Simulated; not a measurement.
# Zr on the Ti site in TiO₂: how the atoms around it move

Zr on the Ti site in TiO₂, a crystal with space group I4₁/amd: charge state +1, in a supercell of 96 atoms whose total spin moment was set to 1 μB. The atoms were relaxed with r²SCAN.

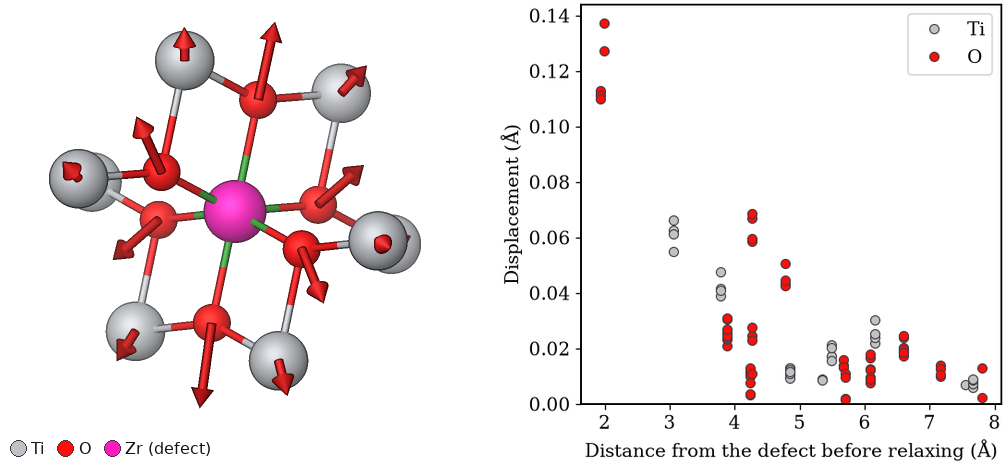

Left: the surroundings of the defect before relaxing, with arrows 11 times as long as the displacements. Right: how far each other atom moves.

The nearest neighbours of the Zr atom are six O. Their distance from it grows from 1.95 to 2.06 Å on average. The largest displacement of another atom is 0.14 Å; beyond 4.8 Å, half the shortest distance between a defect and its periodic image, no atom moves by more than 0.04 Å.

The run (relaxation of atoms, r2SCAN, spin-polarised, ZrTi31O64, 96 atoms, charge +1, k-mesh 1×1×1, cutoff 500 eV) took 20 min on 4 threads of Arm Neoverse V2, shared host.
